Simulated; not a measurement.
LaGdBr$_{2}$O$_{2}$: single-point calculation

LaGdBr$_{2}$O$_{2}$ (P4mm, 6 atoms in the cell), computed with DFT PBEsol, scalar-relativistic, plane waves, PAW, spin-polarised.

The structure derives from a Materials Project entry. Figures and captions count atoms from 1; the log counts them from 0 in places.

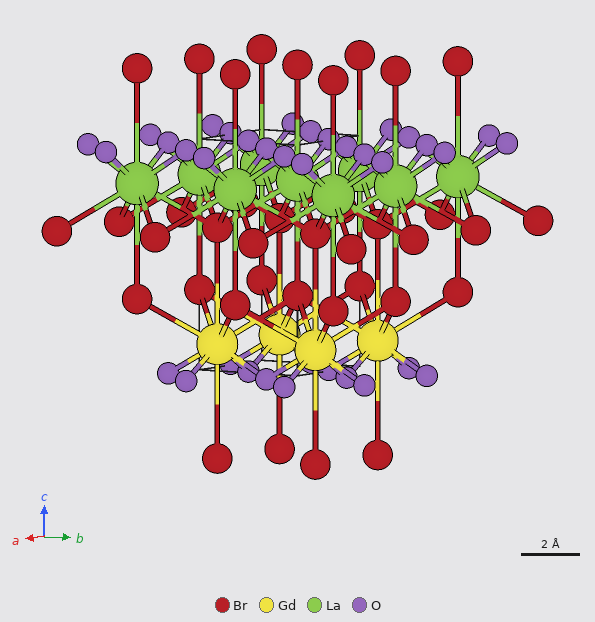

*The input geometry (ball-and-stick view of the cell of the calculation, repeated 2 × 2 × 1, seen at an oblique angle; bonded neighbours outside the cell are drawn too). An atom can appear more than once, as a periodic image.*

**The input**
```yaml
crystal:
  lattice:
    - [4.0480398, 0.0, 0.0]
    - [0.0, 4.0480398, 0.0]
    - [0.0, 0.0, 8.07616566]
  atoms:
    - { symbol: Br, position: [0.5, 0.5, 0.649147] }
    - { symbol: Br, position: [0.0, 0.0, 0.347403] }
    - { symbol: Gd, position: [0.5, 0.5, 0.144518], spin: 7.0 }
    - { symbol: La, position: [0.0, 0.0, 0.848337] }
    - { symbol: O, position: [0.5, 0.0, 0.005298] }
    - { symbol: O, position: [0.0, 0.5, 0.005298] }
basis:
  ecutwfc: 420
kpoints:
  mp_grid: { grid: [4, 4, 2] }
hamiltonian:
  xc: pbesol
scf:
  occupations: { method: gaussian, width: 0.1 }
  lower_state_search: "off"
output:
  forces: true
  stress: true
  eigenvalues: true
  populations: true
  hubbard: { sites: [{ species: Gd, l: f }] }
magnetization:
  spin_polarized: true
```

Run on 8 threads of Arm Neoverse V2, 24 GiB of memory available, shared host.

Launch command:
```bash
dft run input.yaml --threads 8 --pin off --max-ram 14336MiB --backend cpu --events-out ev --progress --plain --runs-dir out
```

**What the program printed**
```
Gd: projections on atomic orbitals take those of the free atom [Kr 4d10] 4f7 5s2 5p6 5d1 6s2, of charge +0.00 (hamiltonian.pseudopotentials.projection_atoms); the dataset's partial waves leave at most 2.5e-4 of an orbital's norm unspanned inside its sphere
La: projections on atomic orbitals take those of the free atom [Kr 4d10] 4f0 5s2 5p6 5d1 6s2, of charge +0.00 (hamiltonian.pseudopotentials.projection_atoms); the dataset's partial waves leave at most 1.9e-5 of an orbital's norm unspanned inside its sphere
Engine: dft, aarch64-unknown-linux-gnu
Pseudopotentials: kind: paw
Pseudopotential: Br, paw, valence charge 7, recommended cutoff 420 eV (normal), Br.paw
Pseudopotential: Gd, paw, valence charge 18, recommended cutoff 420 eV (normal), Gd.paw
Pseudopotential: La, paw, valence charge 11, recommended cutoff 420 eV (normal), La.paw
Pseudopotential: O, paw, valence charge 6, recommended cutoff 420 eV (normal), O.paw
Functional definition: PBEsol
  exchange = pbesol_x
  correlation = pbesol_c
Crystal: 6 atoms, lattice volume = 132.341 Å³
Basis set: ecut = 420 eV, 2587 PW (Γ), exchange–correlation on 60×60×108 points (8 copies of the dense FFT grid, shifted against one another)
Bands: 38, of which v1, the nominal top of the filled ones, is band 28 counted from 1 (27 counted from 0)
Symmetry: 8 space group operations
Space group: P4mm (ITA 99), of the structure as read, at distance tolerance 5.1e-5 Å
Magnetic group: BNS 99.163 (UNI 823), of the structure as read, at distance tolerance 5.1e-5 Å
k-points: 12 of 32
Non-local potential: Br, projectors of the file, l = 0: 2, l = 1: 2, l = 2: 2
Non-local potential: Gd, projectors of the file, l = 0: 3, l = 1: 2, l = 2: 2, l = 3: 3
Non-local potential: La, projectors of the file, l = 0: 3, l = 1: 2, l = 2: 2, l = 3: 3
Non-local potential: O, projectors of the file, l = 0: 2, l = 1: 2, l = 2: 1
PAW form: soft (Blöchl's): semilocal exchange-correlation on the pseudo side does not see the compensation charge
PAW frozen core: Br, regenerated for the run's functional, and the local potential with it (the file was generated under x = pbe(κ = 0.804, μ = 0.2195149727645171), c = pbe(β = 0.06672455060314922))
PAW frozen core: Gd, regenerated for the run's functional, and the local potential with it (the file was generated under x = pbe(κ = 0.804, μ = 0.2195149727645171), c = pbe(β = 0.06672455060314922))
PAW frozen core: La, regenerated for the run's functional, and the local potential with it (the file was generated under x = pbe(κ = 0.804, μ = 0.2195149727645171), c = pbe(β = 0.06672455060314922))
PAW frozen core: O, regenerated for the run's functional, and the local potential with it (the file was generated under x = pbe(κ = 0.804, μ = 0.2195149727645171), c = pbe(β = 0.06672455060314922))
PAW one-centre angular grid: Br, 110 points (default); XC on 64 Gauss nodes
PAW one-centre angular grid: Gd, 590 points (default); XC on 64 Gauss nodes
PAW one-centre angular grid: La, 590 points (default); XC on 64 Gauss nodes
PAW one-centre angular grid: O, 110 points (default); XC on 64 Gauss nodes
Initial density: superposition of atomic densities (chi_scale 0.1, normalization cell, long waves kept (reshape's long-wave potential 0.07 eV rms))
Starting moments: Σ|m| = 7 μB on 1 of 6 sites
Initial wavefunctions: pseudopotential atomic-orbital guess
Functional: x = pbesol(κ = 0.804, μ = 0.12345679012345678), c = pbesol(β = 0.046)
SCF iter   1: F=—  HF=-22012.481056 eV  |F-HF|=—  |Δ(HF+E_count)|=         —  Δρ=4.19e-1 (↑1.47e-1 ↓4.19e-1)  dr2=6.42e2  dr2_m=2.73e1  M=0.327 μB ∫|m|=0.752 μB  β_m=0.02  ethr=3.10e-3  ⟨swp⟩=6.7  Hψ=3441  notcnv=0
Mixer restart at iter 1: flushing history
preconditioner: auto → Kerker (q_TF=auto, 2.357 Å⁻¹)  [metal: Δε(μ)=0.025 eV  Ē_g=9.246 eV  σ=0.100 eV  W_gap=0.14  n_scr=38 (ndim 8)  ℏωp=22.4 eV  f_vac=0.000  D(μ)=5.05/eV (n_scr^D=38)]
spin=Collinear: Kerker preconditioning applied to the charge; magnetization (m = ρ↑ − ρ↓) channel mixes plain (no charge-response kernel on spin).
SCF iter   2: F=—  HF=-21998.951914 eV  |F-HF|=—  |Δ(HF+E_count)|=    1.35e1  Δρ=2.97e-1 (↑1.35e-1 ↓2.97e-1)  dr2=3.94e2  dr2_m=1.13e1  M=1.581 μB ∫|m|=2.013 μB  β_m=0.03  ethr=3.10e-3  ⟨swp⟩=2.5  Hψ=1903  notcnv=0  defer=31
Mixer restart at iter 2: flushing history
SCF iter   3: F=—  HF=-21996.116101 eV  |F-HF|=—  |Δ(HF+E_count)|=    2.84e0  Δρ=1.48e-1 (↑1.17e-1 ↓1.48e-1)  dr2=1.11e1  dr2_m=2.07e1  M=7.000 μB ∫|m|=7.170 μB  β_m=0.12  ethr=3.10e-3  ⟨swp⟩=3.4  Hψ=2000  notcnv=0  defer=60
Mixer restart at iter 3: flushing history
SCF iter   4: F=—  HF=-21995.803701 eV  |F-HF|=—  |Δ(HF+E_count)|=   3.12e-1  Δρ=1.30e-1 (↑1.04e-1 ↓1.30e-1)  dr2=1.03e1  dr2_m=1.61e1  M=7.000 μB ∫|m|=7.115 μB  β_m=0.20  ethr=3.10e-3  ⟨swp⟩=2.1  Hψ=1368  notcnv=0  defer=56
Mixer restart at iter 4: flushing history
SCF iter   5: F=—  HF=-21995.286768 eV  |F-HF|=—  |Δ(HF+E_count)|=   5.17e-1  Δρ=1.05e-1 (↑8.41e-2 ↓1.05e-1)  dr2=9.33e0  dr2_m=1.03e1  M=7.000 μB ∫|m|=7.062 μB  β_m=0.37  ethr=3.10e-3  ⟨swp⟩=2.0  Hψ=1111  notcnv=0  defer=56
Mixer restart at iter 5: flushing history
SCF iter   6: F=—  HF=-21994.470433 eV  |F-HF|=—  |Δ(HF+E_count)|=   8.16e-1  Δρ=6.89e-2 (↑5.60e-2 ↓6.89e-2)  dr2=7.97e0  dr2_m=4.35e0  M=7.000 μB ∫|m|=7.029 μB  β_m=0.74  ethr=3.10e-3  ⟨swp⟩=2.3  Hψ=1779  notcnv=0  defer=57
Mixer restart at iter 6: flushing history
SCF iter   7: F=—  HF=-21993.622168 eV  |F-HF|=—  |Δ(HF+E_count)|=   8.48e-1  Δρ=2.79e-2 (↑2.09e-2 ↓2.79e-2)  dr2=5.56e0  dr2_m=4.72e-1  M=7.000 μB ∫|m|=7.006 μB  β_m=0.30  ethr=3.10e-3  ⟨swp⟩=2.4  Hψ=1811  notcnv=0  defer=43
Mixer restart at iter 7: flushing history
spin-set hold released at iteration 7 (site moments contracting): the magnetisation degrees of freedom join the quasi-Newton model from the next iteration; the mixer history was flushed
SCF iter   8: F=—  HF=-21995.328822 eV  |F-HF|=—  |Δ(HF+E_count)|=    1.71e0  Δρ=2.33e-2 (↑1.61e-2 ↓2.33e-2)  dr2=3.50e0  dr2_m=3.34e-1  M=7.000 μB ∫|m|=7.007 μB  β_m=0.65  ethr=3.10e-3  ⟨swp⟩=2.4  Hψ=1753  notcnv=0  defer=28
SCF iter   9: F=—  HF=-21996.735680 eV  |F-HF|=—  |Δ(HF+E_count)|=    1.41e0  Δρ=6.56e-3 (↑4.92e-3 ↓6.56e-3)  dr2=7.35e-1  dr2_m=1.39e-2  M=7.000 μB ∫|m|=7.006 μB  β_m=0.69  ethr=3.10e-3  ⟨swp⟩=4.0  Hψ=2042  notcnv=0  defer=63
SCF iter  10: F=—  HF=-21996.676975 eV  |F-HF|=—  |Δ(HF+E_count)|=   5.87e-2  Δρ=4.18e-3 (↑4.18e-3 ↓3.31e-3)  dr2=5.27e-1  dr2_m=1.36e-3  M=7.000 μB ∫|m|=7.019 μB  β_m=0.80  ethr=1.34e-3  ⟨swp⟩=3.0  Hψ=1498  notcnv=0  defer=105
SCF iter  11: F=—  HF=-21996.630767 eV  |F-HF|=—  |Δ(HF+E_count)|=   4.62e-2  Δρ=4.52e-3 (↑3.47e-3 ↓4.52e-3)  dr2=3.17e-1  dr2_m=6.60e-4  M=7.000 μB ∫|m|=7.005 μB  β_m=0.73  ethr=9.58e-4  ⟨swp⟩=2.8  Hψ=1417  notcnv=0  defer=105
SCF iter  12: F=—  HF=-21996.537030 eV  |F-HF|=—  |Δ(HF+E_count)|=   9.37e-2  Δρ=1.07e-3 (↑1.07e-3 ↓1.06e-3)  dr2=2.11e-2  dr2_m=3.04e-5  M=7.000 μB ∫|m|=7.012 μB  β_m=0.86  ethr=5.77e-4  ⟨swp⟩=3.8  Hψ=1712  notcnv=0  defer=106
SCF iter  13: F=—  HF=-21996.534115 eV  |F-HF|=—  |Δ(HF+E_count)|=   2.91e-3  Δρ=5.80e-4 (↑4.83e-4 ↓5.80e-4)  dr2=1.70e-3  dr2_m=4.14e-5  M=7.000 μB ∫|m|=7.014 μB  β_m=0.92  ethr=3.84e-5  ⟨swp⟩=2.3  Hψ=1471  notcnv=0  defer=106
SCF iter  14: F=—  HF=-21996.534224 eV  |F-HF|=—  |Δ(HF+E_count)|=   1.08e-4  Δρ=3.32e-4 (↑3.32e-4 ↓3.30e-4)  dr2=5.87e-4  dr2_m=1.29e-6  M=7.000 μB ∫|m|=7.014 μB  β_m=0.84  ethr=3.09e-6  ⟨swp⟩=2.0  Hψ=1362  notcnv=0  defer=106
SCF iter  15: F=—  HF=-21996.534145 eV  |F-HF|=—  |Δ(HF+E_count)|=   7.92e-5  Δρ=1.33e-4 (↑1.21e-4 ↓1.33e-4)  dr2=1.10e-4  dr2_m=6.82e-7  M=7.000 μB ∫|m|=7.015 μB  β_m=0.87  ethr=1.07e-6  ⟨swp⟩=2.0  Hψ=1515  notcnv=0  defer=106
SCF iter  16: F=—  HF=-21996.534135 eV  |F-HF|=—  |Δ(HF+E_count)|=   9.45e-6  Δρ=2.66e-5 (↑2.59e-5 ↓2.66e-5)  dr2=1.53e-5  dr2_m=1.39e-8  M=7.000 μB ∫|m|=7.015 μB  β_m=0.94  ethr=2.00e-7  ⟨swp⟩=2.0  Hψ=1389  notcnv=0  defer=106
SCF iter  17: F=—  HF=-21996.534134 eV  |F-HF|=—  |Δ(HF+E_count)|=   6.45e-7  Δρ=1.22e-5 (↑1.22e-5 ↓1.06e-5)  dr2=5.04e-6  dr2_m=1.50e-8  M=7.000 μB ∫|m|=7.015 μB  β_m=0.97  ethr=2.78e-8  ⟨swp⟩=2.0  Hψ=1515  notcnv=0  defer=106
SCF iter  18: F=—  HF=-21996.534134 eV  |F-HF|=—  |Δ(HF+E_count)|=   8.99e-7  Δρ=5.55e-6 (↑5.04e-6 ↓5.55e-6)  dr2=1.27e-6  dr2_m=8.19e-10  M=7.000 μB ∫|m|=7.015 μB  β_m=0.98  ethr=9.17e-9  ⟨swp⟩=2.3  Hψ=1174  notcnv=0  defer=106
SCF iter  19: F=—  HF=-21996.534133 eV  |F-HF|=—  |Δ(HF+E_count)|=   2.96e-7  Δρ=3.42e-6 (↑2.88e-6 ↓3.42e-6)  dr2=2.05e-7  dr2_m=6.03e-10  M=7.000 μB ∫|m|=7.015 μB  β_m=0.99  ethr=2.31e-9  ⟨swp⟩=2.1  Hψ=1131  notcnv=0  defer=106
SCF iter  20: F=-21996.534133 eV  HF=-21996.534133 eV  |F-HF|=1.45e-8  |Δ(HF+E_count)|=   3.49e-8  Δρ=1.70e-6 (↑1.70e-6 ↓1.61e-6)  dr2=2.06e-8  dr2_m=2.17e-11  M=7.000 μB ∫|m|=7.015 μB  ethr=1.82e-10  ⟨swp⟩=15.9  Hψ=5764  notcnv=0
SCF 1 converged in 20 iterations: F = -21996.534133 eV  dr2 = 2.06e-8
  greatest PAW one-centre occupation: 0.998 electrons in one spin orbital (limit 2), on the Gd atom at site 2 (counted from 0), in its partial waves of l = 0
```

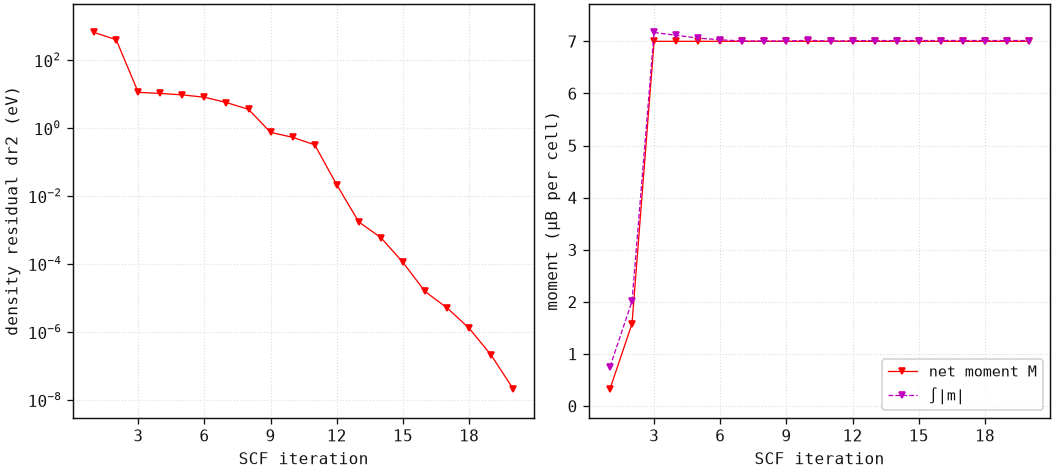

*Convergence of the self-consistent field: density residual dr2 and magnetic moment against the SCF iteration.*

The residual falls at every step. The net moment goes from 0.3 to 7.0 μB per cell.

```
SCF converged after 20 iterations
Magnetization: 7.0000 μB (31.0000 up, 24.0000 down)
Absolute magnetization: 7.0156 μB (∫|ρ↑−ρ↓|, with the PAW one-centre terms)
Spin contamination: 0.0076 ħ² per cell (⟨S²⟩ above its minimum at these occupations)
Per-site moments (μB) at R_I (Å): [(0.0017188523988873141, 1.3544330089582017), (-0.0004979549332437919, 1.3605062391260487), (6.798393842004824, 0.955082307038093), (0.0014476254680955423, 0.985139079716581), (0.00830231442128268, 0.955082307038093), (0.008302314421283302, 0.955082307038093)]
Free energy (F): -21996.534133 eV
Harris-Foulkes:  -21996.534133 eV  (|F-HF|=1.45e-8)
Internal energy: -21996.534133 eV  (E = F + TS)
E sigma→0 (E₀):  -21996.534133 eV
Fermi energy:    8.214633 eV
--- Per-component energies (eV) ---
  E_band       = -133.385632
  E_kinetic    = 1208.363219
  E_local      = -5258.950678  (includes V_loc(G=0)·N_el)
  E_nonlocal   = 628.588182
  E_hartree    = 2175.417618
  E_xc         = -1039.597944
  E_vxc        = -795.419332  (∫ρ·V_xc dr)
  E_paw        = -16387.051161  (= ΣΔE_a)
  E_vpaw       = -266.810498  (= ΣTr[D̂ρ^β])
  E_aug_tail   = 0.004828  (compensation charges beyond the density's cutoff)
  E_ewald      = -3324.393994
  E_core_change = 1.085797  (= ΣΔE_core)
  E_smearing   = -0.000000  (= −TS)
  E_closure    = 0.000000  (closes the sum)
  Σ components = -21996.534133   (vs F -21996.534133, Δ=0.00e0)
--- Forces (eV/Å), atoms counted from 1 ---
  atom   1  Br     0.00000000     0.00000000     0.26091903
  atom   2  Br    -0.00000000     0.00000000    -0.24917222
  atom   3  Gd    -0.00000000    -0.00000000    -0.57838333
  atom   4  La     0.00000000     0.00000000     0.48092235
  atom   5  O      0.00000000     0.00000000     0.04283084
  atom   6  O     -0.00000000    -0.00000000     0.04283084
  max |Σ_I F_I| component: 5.25e-5 eV/Å
--- Stress (GPa, compression-positive) ---
       -5.111278       0.000000      -0.000000
        0.000000      -5.111278       0.000000
       -0.000000       0.000000      -3.970078
  P = ⅓ Tr σ = -4.7309 GPa (-47.309 kbar)
--- Band table (eV; the first three rows and the last of 24) ---
  k-point 0 ↑: bands = ["-36.0889", "-23.2740", "-13.8305", "-13.4464", "-13.4464", "-9.6470", "-8.9129", "-6.9573", "-6.9573", "-6.8239", "-6.0607", "-5.5472", "3.6382", "4.1581", "4.1581", "4.2285", "4.3086", "4.3086", "4.3625", "4.4211", "4.5076", "4.5076", "4.6080", "4.9285", "5.6922", "5.6922", "5.9689", "5.9689", "6.8682", "6.8682", "6.8931", "10.6583", "10.8564", "11.3839", "11.6002", "11.6002", "11.6490", "11.7587"]
  k-point 1 ↑: bands = ["-36.0889", "-23.2740", "-13.8303", "-13.4464", "-13.4464", "-9.6531", "-8.9129", "-6.9574", "-6.9574", "-6.7570", "-6.1579", "-5.5088", "3.3814", "4.1622", "4.1622", "4.2282", "4.2990", "4.2990", "4.3622", "4.4211", "4.5240", "4.5240", "4.6065", "5.4919", "5.4919", "5.7633", "6.1533", "6.4666", "6.4666", "6.5484", "6.5484", "10.7167", "11.2795", "11.3807", "11.6044", "11.6044", "11.7361", "11.7612"]
  k-point 2 ↑: bands = ["-36.0856", "-23.2500", "-13.8335", "-13.6375", "-13.4381", "-9.6951", "-9.0653", "-7.1171", "-6.9300", "-6.1698", "-5.8481", "-5.8215", "3.7789", "4.0931", "4.1762", "4.2530", "4.3107", "4.3312", "4.4154", "4.4377", "4.4955", "4.6216", "4.7958", "5.0760", "5.4131", "5.4403", "5.8144", "5.8832", "6.3633", "6.6542", "6.6936", "11.1010", "11.3454", "11.4981", "11.5011", "11.6132", "11.6676", "11.7171"]
  k-point 11 ↓: bands = ["-33.0415", "-23.1770", "-12.1879", "-12.1879", "-11.4499", "-9.1588", "-9.1588", "-7.1358", "-6.1848", "-5.9285", "-5.7247", "-5.7247", "3.6288", "4.1814", "4.4804", "4.4804", "5.3356", "5.3356", "5.6489", "5.8626", "5.8871", "6.0058", "6.0058", "6.3416", "9.5629", "9.6097", "9.6097", "9.7171", "9.7303", "9.7303", "9.8871", "11.5017", "11.5773", "11.5773", "11.6291", "11.6291", "11.7220", "11.9356"]
--- Löwdin populations: 6 sites ---
  site symbol       q [e]    m [muB]
     0     Br      7.2100     0.0016
     1     Br      7.2858     0.0015
     2     Gd     17.0701     6.9609
     3     La     10.2405     0.0023
     4      O      6.5359     0.0156
     5      O      6.5359     0.0156
  spilling = 0.002215 (of n_electrons = 55.000000)
--- Occupation matrices: 1 shell (Löwdin-built; ε = 2.00e-2, provisional) ---
  Gd2 f_4F: site group C4v (4mm)
  Gd2 f_4F up     Tr n = 6.9952  λ = 0.998 0.999 0.999 0.999 1.000 1.000 1.000  [7× z3 0.14 E(0.57)]
  Gd2 f_4F dn     Tr n = 0.1352  λ = 0.010 0.010 0.017 0.019 0.024 0.024 0.032  [7× z3 0.14 E(0.57)]
  Tr n, λ and their labels are of the run-group-symmetrised matrices; stabiliser: 8 of 16 elements of G0×{1,Θ} (closed), max defect 4.0e-15 at τ = 4.2e-3
```

**File populations.tsv**
```
# site	symbol	l	j	q_up	q_dn
# orbitals = lowdin
# n_electrons = 55.000000
# spilling = 0.002215
# projection_atom_Gd: [Kr 4d10] 4f7 5s2 5p6 5d1 6s2
# projection_atom_La: [Kr 4d10] 4f0 5s2 5p6 5d1 6s2
0	Br	0_4S	-	0.919503	0.919328
0	Br	1_4P	-	2.686265	2.684877
1	Br	0_4S	-	0.931774	0.930945
1	Br	1_4P	-	2.711831	2.711207
2	Gd	0_5S	-	0.987334	0.988705
2	Gd	0_6S	-	0.202162	0.191175
2	Gd	1_5P	-	2.987601	2.983476
2	Gd	2_5D	-	0.843215	0.756075
2	Gd	3_4F	-	6.995192	0.135154
3	La	0_5S	-	0.973306	0.973024
3	La	0_6S	-	0.196064	0.196073
3	La	1_5P	-	2.973767	2.973453
3	La	2_5D	-	0.828584	0.829978
3	La	3_4F	-	0.149682	0.146531
4	O	0_2S	-	0.844953	0.844982
4	O	1_2P	-	2.430812	2.415193
5	O	0_2S	-	0.844953	0.844982
5	O	1_2P	-	2.430812	2.415193
```

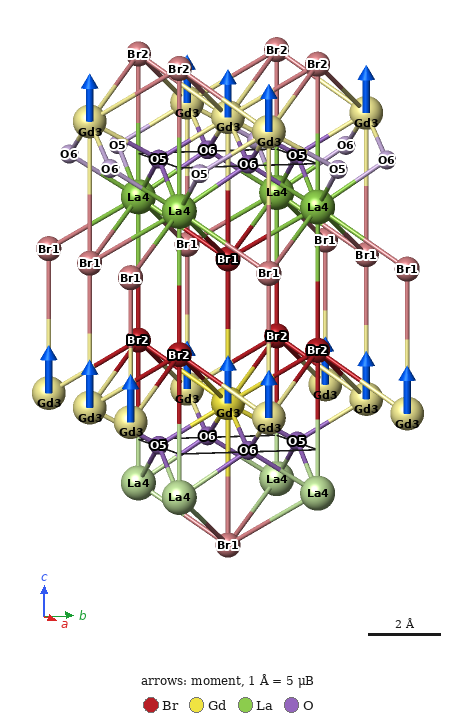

*Magnetic moments of the sites as blue arrows (ball-and-stick view of the cell of the calculation, seen slightly off an axis; neighbours outside the cell are drawn fainter; atoms are numbered from 1 in the order of the input); small moments hardly show. The run is collinear, so the axis drawn is arbitrary.*

Site moments: Gd3 (6.80 μB). They are counted near the atoms and needn't add up to the moment of the cell.

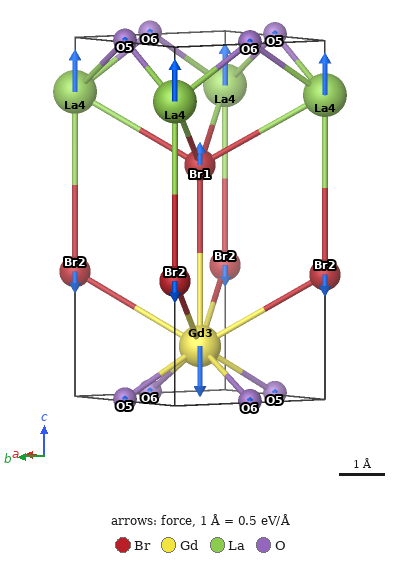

*Forces on the atoms as blue arrows (ball-and-stick view of the cell of the calculation, seen at an oblique angle; atoms are numbered from 1 in the order of the input).*

The largest act on Gd3 (0.58 eV/Å); La4 (0.48 eV/Å); Br1 (0.26 eV/Å); Br2 (0.25 eV/Å). The geometry is not a stationary point of this energy.

**Summary**

| quantity | value |
| --- | --- |
| outcome | converged |
| space group (tolerance 0.01 Å) | P4mm (99) |
| electrons treated | 55 |
| free energy | −21996.5341 eV |
| Fermi energy | 8.215 eV |
| gap on the k-point mesh | 2.65 eV |
| net moment of the cell | 7.00 μB |
| integrated absolute moment | 7.02 μB |
| pressure | −4.73 GPa |
| largest force (length of the vector) | 0.578 eV/Å |
| wall time | 3.5 s (CPU time 23 s) |
| peak memory | 0.61 GiB |

**Remarks**

The electronic state found may not be the lowest one. Semilocal DFT without U tends to delocalise the f electrons of such compounds and to underestimate the gap.
